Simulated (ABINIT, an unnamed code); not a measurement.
# YOF (P4/nmm): G0W0 with ABINIT, start to end, part 2 of 3

Aim: the G0W0 gap of YOF (P4/nmm) on LDA, step by step.

ABINIT 10.8.3; LDA and many-body steps on it, plane waves. Known limits of the many-body steps: not at the basis limit; no spin-orbit coupling; coarse k mesh.

So far. Step 2 (Ground state): The gap is indirect, with the least direct gap 0.22 eV higher.

### Step 3. Bands along the symmetry lines

Level of this step: DFT, LDA, plane waves, norm-conserving pseudopotentials (ABINIT).

The cheap functional maps the bands first; the places of the edges decide which points the dearer methods must see.

Input file run.abi:

```
acell 3*1.0 Angstrom
rprim 
  3.832268950000 0.000000000000 0.000000000000
  0.000000000000 3.832268950000 0.000000000000
  0.000000000000 0.000000000000 5.446658780000
ntypat 3
znucl 39 8 9
natom 6
typat 1 1 2 2 3 3
xred 
  0.500000000000 0.000000000000 0.711475520000
  0.000000000000 0.500000000000 0.288524480000
  0.000000000000 0.000000000000 0.500000000000
  0.500000000000 0.500000000000 0.500000000000
  0.500000000000 0.500000000000 0.000000000000
  0.000000000000 0.000000000000 0.000000000000
pp_dirpath "pseudos"
pseudos "Y.upf, O.upf, F.upf"
ecut 36
iscf -2
irdden 1
kptopt 0
nkpt 75
kpt 
  0.00000000 0.00000000 0.00000000
  0.00000000 0.06250000 0.00000000
  0.00000000 0.12500000 0.00000000
  0.00000000 0.18750000 0.00000000
  0.00000000 0.25000000 0.00000000
  0.00000000 0.31250000 0.00000000
  0.00000000 0.37500000 0.00000000
  0.00000000 0.43750000 0.00000000
  0.00000000 0.50000000 0.00000000
  0.06250000 0.50000000 0.00000000
  0.12500000 0.50000000 0.00000000
  0.18750000 0.50000000 0.00000000
  0.25000000 0.50000000 0.00000000
  0.31250000 0.50000000 0.00000000
  0.37500000 0.50000000 0.00000000
  0.43750000 0.50000000 0.00000000
  0.50000000 0.50000000 0.00000000
  0.43750000 0.43750000 0.00000000
  0.37500000 0.37500000 0.00000000
  0.31250000 0.31250000 0.00000000
  0.25000000 0.25000000 0.00000000
  0.18750000 0.18750000 0.00000000
  0.12500000 0.12500000 0.00000000
  0.06250000 0.06250000 0.00000000
  0.00000000 0.00000000 0.00000000
  0.00000000 0.00000000 0.06250000
  0.00000000 0.00000000 0.12500000
  0.00000000 0.00000000 0.18750000
  0.00000000 0.00000000 0.25000000
  0.00000000 0.00000000 0.31250000
  0.00000000 0.00000000 0.37500000
  0.00000000 0.00000000 0.43750000
  0.00000000 0.00000000 0.50000000
  0.00000000 0.06250000 0.50000000
  0.00000000 0.12500000 0.50000000
  0.00000000 0.18750000 0.50000000
  0.00000000 0.25000000 0.50000000
  0.00000000 0.31250000 0.50000000
  0.00000000 0.37500000 0.50000000
  0.00000000 0.43750000 0.50000000
  0.00000000 0.50000000 0.50000000
  0.06250000 0.50000000 0.50000000
  0.12500000 0.50000000 0.50000000
  0.18750000 0.50000000 0.50000000
  0.25000000 0.50000000 0.50000000
  0.31250000 0.50000000 0.50000000
  0.37500000 0.50000000 0.50000000
  0.43750000 0.50000000 0.50000000
  0.50000000 0.50000000 0.50000000
  0.43750000 0.43750000 0.50000000
  0.37500000 0.37500000 0.50000000
  0.31250000 0.31250000 0.50000000
  0.25000000 0.25000000 0.50000000
  0.18750000 0.18750000 0.50000000
  0.12500000 0.12500000 0.50000000
  0.06250000 0.06250000 0.50000000
  0.00000000 0.00000000 0.50000000
  0.00000000 0.50000000 0.00000000
  0.00000000 0.50000000 0.06250000
  0.00000000 0.50000000 0.12500000
  0.00000000 0.50000000 0.18750000
  0.00000000 0.50000000 0.25000000
  0.00000000 0.50000000 0.31250000
  0.00000000 0.50000000 0.37500000
  0.00000000 0.50000000 0.43750000
  0.00000000 0.50000000 0.50000000
  0.50000000 0.50000000 0.00000000
  0.50000000 0.50000000 0.06250000
  0.50000000 0.50000000 0.12500000
  0.50000000 0.50000000 0.18750000
  0.50000000 0.50000000 0.25000000
  0.50000000 0.50000000 0.31250000
  0.50000000 0.50000000 0.37500000
  0.50000000 0.50000000 0.43750000
  0.50000000 0.50000000 0.50000000
istwfk *1
nband 31
nbdbuf 2
tolwfr 1e-08
nstep 40
prtwf 0
prtvol 0
indata_prefix "in"
outdata_prefix "out"
tmpdata_prefix "tmp"
```

Command:

```sh
$ OMP_NUM_THREADS=1 mpirun -n 4 abinit run.abi > log
```

Numbers of over 12 decimals in the logs are rounded to 6 here.

The log of the run:

```text
.Version 10.8.3 of ABINIT. v10.8.2 released Aug 2026.

 Symmetries : space group P4/n m m (#129); Bravais tP (primitive tetrag.)
[... echo of the input left out ...]
== DATASET  1 ==================================================================
-   mpi_nproc: 4, omp_nthreads: 1 (-1 if OMP is not activated)

--- !DatasetInfo
iteration_state: {dtset: 1, }
dimensions: {natom: 6, nkpt: 75, mband: 31, nsppol: 1, nspinor: 1, nspden: 1, mpw: 5612, }
cutoff_energies: {ecut:  36.0, pawecutdg:  -1.0, }
electrons: {nelect:   4.80000000E+01, charge:   0.00000000E+00, occopt:   1.00000000E+00, tsmear:   1.00000000E-02, }

 Real(R)+Recip(G) space primitive vectors, cartesian coordinates (Bohr,Bohr^-1):
 R(1)=  7.2419388  0.0000000  0.0000000  G(1)=  0.1380846  0.0000000  0.0000000
 R(2)=  0.0000000  7.2419388  0.0000000  G(2)=  0.0000000  0.1380846  0.0000000
 R(3)=  0.0000000  0.0000000 10.2926934  G(3)=  0.0000000  0.0000000  0.0971563
 Unit cell volume ucvol=  5.3980727E+02 bohr^3
 Angles (23,13,12)=  9.00000000E+01  9.00000000E+01  9.00000000E+01 degrees

 getcut: wavevector=  0.0000  0.0000  0.0000  ngfft=  40  40  60
         ecut(hartree)=     36.000   => boxcut(ratio)=   2.04498

--- Pseudopotential description ------------------------------------------------
- Y Generated using ONCVPSP code by D. R. Hamann
- 39.00000  11.00000  180309                  znucl, zion, pspdat
12 -1012 2 -1 1724                            pspcod,pspxc,lmax,lloc,mmax
     nproj     2     2     2
  pspatm : epsatm=   18.49213021
         --- l  ekb(1:nproj) -->
             0   10.120424    0.869710
             1    5.584292    0.424948
             2    1.196176    0.310479
 pspatm: atomic psp has been read  and splines computed

- O Generated using ONCVPSP code by D. R. Hamann
-  8.00000   6.00000  201201                  znucl, zion, pspdat
12 -1012 2 -1 926                             pspcod,pspxc,lmax,lloc,mmax
     nproj     2     2     1
  pspatm : epsatm=    6.27558587
         --- l  ekb(1:nproj) -->
[...]
2   -1.033686
 pspatm: atomic psp has been read  and splines computed

- F Generated using ONCVPSP code by D. R. Hamann
-  9.00000   7.00000  201202                  znucl, zion, pspdat
12 -1012 2 -1 824                             pspcod,pspxc,lmax,lloc,mmax
     nproj     2     2     1
  pspatm : epsatm=    4.94580260
         --- l  ekb(1:nproj) -->
[...]
2   -2.364936
 pspatm: atomic psp has been read  and splines computed

--------------------------------------------------------------------------------

================================================================================
 prteigrs : about to open file out_EIG
 Non-SCF case, kpt    1 (  0.00000  0.00000  0.00000), residuals and eigenvalues=
  3.72E-09  7.97E-09  5.21E-09  5.54E-09  4.29E-09  2.23E-09  9.83E-09  5.64E-09
[...]
8.4016E-02  8.4016E-02  1.5796E-01  1.5796E-01  1.7382E-01  1.7382E-01
  3.8693E-01  3.8693E-01  4.3375E-01  4.3375E-01  4.4005E-01  4.4005E-01
  4.7526E-01

--- !ResultsGS
iteration_state: {dtset: 1, }
comment   : Summary of ground state results
lattice_vectors:
- [  7.2419388,   0.0000000,   0.0000000, ]
- [  0.0000000,   7.2419388,   0.0000000, ]
- [  0.0000000,   0.0000000,  10.2926934, ]
lattice_lengths: [   7.24194,    7.24194,   10.29269, ]
lattice_angles: [ 90.000,  90.000,  90.000, ] # degrees, (23, 13, 12)
lattice_volume:   5.3980727E+02
convergence: {deltae:  0.000E+00, res2:  0.000E+00, residm:  9.993E-09, diffor:  0.000E+00, }
etotal    :  -1.64432052E+02
entropy   :   0.00000000E+00
fermie    :   1.85536880E-01
cartesian_stress_tensor: null
pressure_GPa: null
xred      :
- [  5.0000E-01,   0.0000E+00,   7.1148E-01,  Y]
- [  0.0000E+00,   5.0000E-01,   2.8852E-01,  Y]
- [  0.0000E+00,   0.0000E+00,   5.0000E-01,  O]
- [  5.0000E-01,   5.0000E-01,   5.0000E-01,  O]
- [  5.0000E-01,   5.0000E-01,   0.0000E+00,  F]
- [  0.0000E+00,   0.0000E+00,   0.0000E+00,  F]
cartesian_forces: null
force_length_stats: {min: null, max: null, mean: null, }

 Integrated electronic density in atomic spheres:
 ------------------------------------------------
 Atom  Sphere_radius  Integrated_density
[...]
================================================================================

 ----iterations are completed or convergence reached----

 Mean square residual over all n,k,spin=   52.518E-10; max=  99.933E-10
 reduced coordinates (array xred) for    6 atoms
[...]
0.500000000000      0.500000000000      0.000000000000
       0.000000000000      0.000000000000      0.000000000000

 cartesian coordinates (angstrom) at end:
    1      1.916134     0.000000     3.875164
    2      0.000000     1.916134     1.571494
    3      0.000000     0.000000     2.723329
    4      1.916134     1.916134     2.723329
    5      1.916134     1.916134     0.000000
    6      0.000000     0.000000     0.000000
 length scales=  1.889726125908  1.889726125908  1.889726125908 bohr
              =  1.000000000000  1.000000000000  1.000000000000 angstroms
 prteigrs : about to open file out_EIG
 Eigenvalues (hartree) for nkpt=  75  k points:
 kpt#   1, nband= 31, wtk=  1.00000, kpt=  0.0000  0.0000  0.0000 (reduced coord)
[...]
kpt#   2, nband= 31, wtk=  1.00000, kpt=  0.0000  0.0625  0.0000 (reduced coord)
[...]
kpt#   3, nband= 31, wtk=  1.00000, kpt=  0.0000  0.1250  0.0000 (reduced coord)
[...]
kpt#  74, nband= 31, wtk=  1.00000, kpt=  0.5000  0.5000  0.4375 (reduced coord)
[...]
0.38618    0.38618    0.43360    0.43360    0.44092    0.44092    0.47586
 kpt#  75, nband= 31, wtk=  1.00000, kpt=  0.5000  0.5000  0.5000 (reduced coord)
[...]
-0.52306   -0.52306   -0.33575   -0.33575    0.00123    0.00123    0.04351    0.04351
   0.07843    0.07843    0.08402    0.08402    0.15796    0.15796    0.17382    0.17382
   0.38693    0.38693    0.43375    0.43375    0.44005    0.44005    0.47526

== END DATASET(S) ==============================================================
================================================================================

 -outvars: echo values of variables after computation  --------
            nband          31
             nkpt          75
          spgroup         129
 [... the other variables as echoed above ...]

 Calculation completed.
```

This step gave:

| Quantity | Value |
| --- | --- |
| gap | 4.823 eV |
| k of the valence top | 0.25, 0.25, 0.5 |
| k of the conduction bottom | 0, 0, 0 |
| least direct gap | 5.073 eV |

The gap is 4.823 eV, −0.033 eV from the run before at this level.

The electronic bands at the labelled points (eV, zero at the top of the highest filled band):

```tsv
point	band 21	band 22	band 23	band 24	band 25	band 26	band 27	band 28
Γ	-1.55	-0.99	-0.25	-0.25	4.82	5.53	5.64	6.08
X	-1.70	-1.70	-0.70	-0.70	5.42	5.42	6.56	6.56
M	-0.60	-0.60	-0.32	-0.32	5.03	5.03	6.63	6.63
Γ	-1.55	-0.99	-0.25	-0.25	4.82	5.53	5.64	6.08
Z	-2.22	-2.01	-0.13	-0.13	5.54	5.91	6.04	6.90
R	-1.58	-1.58	-1.02	-1.02	6.27	6.27	6.44	6.44
A	-0.78	-0.78	-0.35	-0.35	5.45	5.45	6.72	6.72
Z	-2.22	-2.01	-0.13	-0.13	5.54	5.91	6.04	6.90
jump to X	-1.70	-1.70	-0.70	-0.70	5.42	5.42	6.56	6.56
R	-1.58	-1.58	-1.02	-1.02	6.27	6.27	6.44	6.44
jump to M	-0.60	-0.60	-0.32	-0.32	5.03	5.03	6.63	6.63
A	-0.78	-0.78	-0.35	-0.35	5.45	5.45	6.72	6.72
```

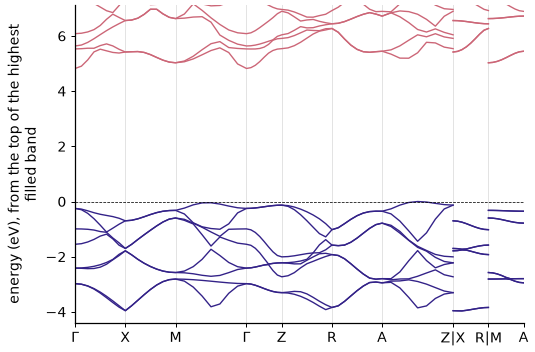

Electronic bands along the path; lines of filled and empty bands in two colours.

### Step 4. Empty states on the mesh, 4×4×2 mesh, 288 bands

The sums over transitions need many empty states on a uniform mesh; this step solves for them.

Input file run.abi:

```
acell 3*1.0 Angstrom
rprim 
  3.832268950000 0.000000000000 0.000000000000
  0.000000000000 3.832268950000 0.000000000000
  0.000000000000 0.000000000000 5.446658780000
ntypat 3
znucl 39 8 9
natom 6
typat 1 1 2 2 3 3
xred 
  0.500000000000 0.000000000000 0.711475520000
  0.000000000000 0.500000000000 0.288524480000
  0.000000000000 0.000000000000 0.500000000000
  0.500000000000 0.500000000000 0.500000000000
  0.500000000000 0.500000000000 0.000000000000
  0.000000000000 0.000000000000 0.000000000000
pp_dirpath "pseudos"
pseudos "Y.upf, O.upf, F.upf"
ecut 36
ngkpt 4 4 2
nshiftk 1
shiftk 0 0 0
kptopt 1
chksymbreak 0
iscf -2
irdden 1
istwfk *1
nband 288
nbdbuf 26
tolwfr 1e-09
nstep 60
prtvol 0
indata_prefix "in"
outdata_prefix "out"
tmpdata_prefix "tmp"
```

The log of the run:

```text
.Version 10.8.3 of ABINIT. v10.8.2 released Aug 2026.

 Symmetries : space group P4/n m m (#129); Bravais tP (primitive tetrag.)
[... echo of the input left out ...]
== DATASET  1 ==================================================================
-   mpi_nproc: 4, omp_nthreads: 1 (-1 if OMP is not activated)

--- !DatasetInfo
iteration_state: {dtset: 1, }
dimensions: {natom: 6, nkpt: 12, mband: 288, nsppol: 1, nspinor: 1, nspden: 1, mpw: 5612, }
cutoff_energies: {ecut:  36.0, pawecutdg:  -1.0, }
electrons: {nelect:   4.80000000E+01, charge:   0.00000000E+00, occopt:   1.00000000E+00, tsmear:   1.00000000E-02, }

 Real(R)+Recip(G) space primitive vectors, cartesian coordinates (Bohr,Bohr^-1):
 R(1)=  7.2419388  0.0000000  0.0000000  G(1)=  0.1380846  0.0000000  0.0000000
 R(2)=  0.0000000  7.2419388  0.0000000  G(2)=  0.0000000  0.1380846  0.0000000
 R(3)=  0.0000000  0.0000000 10.2926934  G(3)=  0.0000000  0.0000000  0.0971563
 Unit cell volume ucvol=  5.3980727E+02 bohr^3
 Angles (23,13,12)=  9.00000000E+01  9.00000000E+01  9.00000000E+01 degrees

 getcut: wavevector=  0.0000  0.0000  0.0000  ngfft=  40  40  60
         ecut(hartree)=     36.000   => boxcut(ratio)=   2.04498

--- Pseudopotential description ------------------------------------------------
- Y Generated using ONCVPSP code by D. R. Hamann
- 39.00000  11.00000  180309                  znucl, zion, pspdat
12 -1012 2 -1 1724                            pspcod,pspxc,lmax,lloc,mmax
     nproj     2     2     2
  pspatm : epsatm=   18.49213021
         --- l  ekb(1:nproj) -->
             0   10.120424    0.869710
             1    5.584292    0.424948
             2    1.196176    0.310479
 pspatm: atomic psp has been read  and splines computed

- O Generated using ONCVPSP code by D. R. Hamann
-  8.00000   6.00000  201201                  znucl, zion, pspdat
12 -1012 2 -1 926                             pspcod,pspxc,lmax,lloc,mmax
     nproj     2     2     1
  pspatm : epsatm=    6.27558587
         --- l  ekb(1:nproj) -->
[...]
2   -1.033686
 pspatm: atomic psp has been read  and splines computed

- F Generated using ONCVPSP code by D. R. Hamann
-  9.00000   7.00000  201202                  znucl, zion, pspdat
12 -1012 2 -1 824                             pspcod,pspxc,lmax,lloc,mmax
     nproj     2     2     1
  pspatm : epsatm=    4.94580260
         --- l  ekb(1:nproj) -->
[...]
2   -2.364936
 pspatm: atomic psp has been read  and splines computed

--------------------------------------------------------------------------------

================================================================================
 prteigrs : about to open file out_EIG
 Non-SCF case, kpt    1 (  0.00000  0.00000  0.00000), residuals and eigenvalues=
  1.60E-10  1.30E-10  6.05E-11  5.97E-11  1.13E-10  1.22E-10  1.37E-10  2.20E-10
  1.12E-10  2.03E-10  6.13E-11  8.82E-11  2.30E-10  2.26E-10  3.77E-10  2.70E-10
  1.62E-10  5.19E-10  1.48E-10  2.09E-10  2.20E-10  2.64E-10  1.55E-10  3.56E-10
[...]
-1.2731E+00 -1.2699E+00 -6.4094E-01 -6.0299E-01 -5.5012E-01 -5.4310E-01
 -5.4310E-01 -5.3561E-01 -5.3384E-01 -5.3384E-01 -3.6601E-01 -3.5683E-01
  3.7231E-04  9.4944E-03  9.4944E-03  2.0351E-02  7.7363E-02  7.7363E-02
[...]
4.4349E+00  4.4356E+00  4.4774E+00  4.4844E+00  4.5019E+00  4.5057E+00
  4.5174E+00  4.5245E+00  4.5268E+00  4.5384E+00  4.5483E+00  4.5527E+00
 prteigrs : prtvol=0 or 1, do not print more k-points.

--- !ResultsGS
iteration_state: {dtset: 1, }
comment   : Summary of ground state results
lattice_vectors:
- [  7.2419388,   0.0000000,   0.0000000, ]
- [  0.0000000,   7.2419388,   0.0000000, ]
- [  0.0000000,   0.0000000,  10.2926934, ]
lattice_lengths: [   7.24194,    7.24194,   10.29269, ]
lattice_angles: [ 90.000,  90.000,  90.000, ] # degrees, (23, 13, 12)
lattice_volume:   5.3980727E+02
convergence: {deltae:  0.000E+00, res2:  0.000E+00, residm:  9.997E-10, diffor:  0.000E+00, }
etotal    :  -1.64432052E+02
entropy   :   0.00000000E+00
fermie    :   1.85536880E-01
cartesian_stress_tensor: null
pressure_GPa: null
xred      :
- [  5.0000E-01,   0.0000E+00,   7.1148E-01,  Y]
- [  0.0000E+00,   5.0000E-01,   2.8852E-01,  Y]
- [  0.0000E+00,   0.0000E+00,   5.0000E-01,  O]
- [  5.0000E-01,   5.0000E-01,   5.0000E-01,  O]
- [  5.0000E-01,   5.0000E-01,   0.0000E+00,  F]
- [  0.0000E+00,   0.0000E+00,   0.0000E+00,  F]
cartesian_forces: null
force_length_stats: {min: null, max: null, mean: null, }

 Integrated electronic density in atomic spheres:
 ------------------------------------------------
 Atom  Sphere_radius  Integrated_density
[...]
================================================================================

 ----iterations are completed or convergence reached----

 Mean square residual over all n,k,spin=   31.714E-11; max=  99.972E-11
 reduced coordinates (array xred) for    6 atoms
[...]
0.500000000000      0.500000000000      0.000000000000
       0.000000000000      0.000000000000      0.000000000000

 cartesian coordinates (angstrom) at end:
    1      1.916134     0.000000     3.875164
    2      0.000000     1.916134     1.571494
    3      0.000000     0.000000     2.723329
    4      1.916134     1.916134     2.723329
    5      1.916134     1.916134     0.000000
    6      0.000000     0.000000     0.000000
 length scales=  1.889726125908  1.889726125908  1.889726125908 bohr
              =  1.000000000000  1.000000000000  1.000000000000 angstroms
 prteigrs : about to open file out_EIG
 Eigenvalues (hartree) for nkpt=  12  k points:
 kpt#   1, nband=288, wtk=  0.03125, kpt=  0.0000  0.0000  0.0000 (reduced coord)
[...]
4.40294    4.40629    4.40629    4.43490    4.43490    4.43561    4.47740    4.48444
   4.50186    4.50570    4.51744    4.52447    4.52678    4.53836    4.54826    4.55267
 prteigrs : prtvol=0 or 1, do not print more k-points.

== END DATASET(S) ==============================================================
================================================================================

 -outvars: echo values of variables after computation  --------
            nband         288
             nkpt          12
          spgroup         129
 [... the other variables as echoed above ...]

 Calculation completed.
```

This step gave:

- gap: 4.823 eV
- k of the valence top: 0.25, 0.25, 0.5
- k of the conduction bottom: 0, 0, 0
- least direct gap: 5.073 eV
- k points computed: 12
- lowest point of the top converged band, above the valence top: 108.1832 eV

On this mesh the gap is 4.823 eV.

(Continued in part 3 of 3.)

[Paths, hosts, dates, memory and timing lines, banners, echoed tables and standing remarks are left out of the program output.]

[Logs are printed without paths, hosts, clocks, repeated set-up lines and the standing remarks that a program may print on its own settings, such as how far it seeks lower states.]

[Runs of the session that timed out or met a known fault of the program may be left out.]

[Hosts, paths, dates, database ids (printed as entryN), source tags and the programs' standing remarks are cut or masked in the printed files.]

[G0W0 gaps are taken among the corrected bands and points alone; a level outside them can change the order at an edge.]

[Where the unnamed code stands beside ABINIT at settings called matched, ABINIT's density can come from a denser mesh and the files from another edition; pairs whose starting gaps differed by over 0.03 eV were left out, so agreement reads better than it is.]
